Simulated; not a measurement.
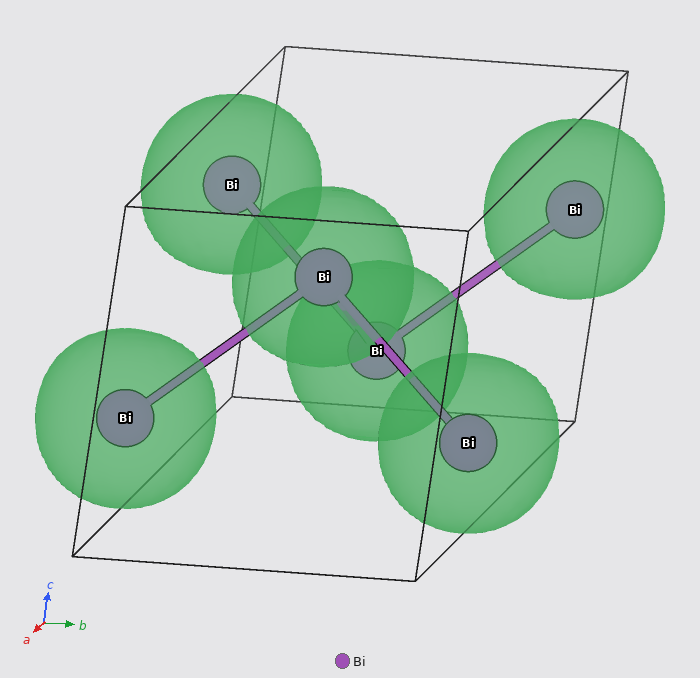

Figure 1: Bi. Isosurface of the valence charge density (pseudo) at 0.4 e/Å³ (green), seen slightly off an axis. Sticks mark near contacts.

Space group P-1; changed on purpose from its base cell (atoms moved at random by about 0.1 A).

The calculation used Kohn-Sham DFT of a periodic cell, PBE with D3(BJ)-ATM, spin-orbit coupling, PseudoDojo standard.

```
Bi
1.0
     0.00000    7.85485    0.00000
    -4.53500    0.00000    0.00000
     0.00000   -2.61828    3.93800
Bi
4
Direct
  0.26460 0.50000 0.28804
  0.76460 0.00000 0.28804
  0.23370 0.99830 0.71196
  0.73370 0.49830 0.71196
```

### Which contacts does the surface bridge?

At this value the density breaks into separate islands; it holds about 75 % of the electrons treated as valence (semicore included). It bridges none of the near contacts. It is pinched off along the shortest Bi–Bi (3.07 Å) and Bi–Bi (3.12 Å) contacts. On the grid the lowest density along these lines, outside the cores, is 0.28 e/Å³ (Bi–Bi, 3.07 Å) and 0.26 e/Å³ (Bi–Bi, 3.12 Å).

Run time: the run behind this (2 atoms in its input) took 3.7 min (wall time) on one thread of Arm Neoverse V1, with a peak memory of 1.2 GiB. Command: `dft run input.yaml --threads 1 --pin off --max-ram 2560MiB --backend cpu --events-out ev --progress --plain --runs-dir out`. The host was shared with other jobs. The program was a development build.
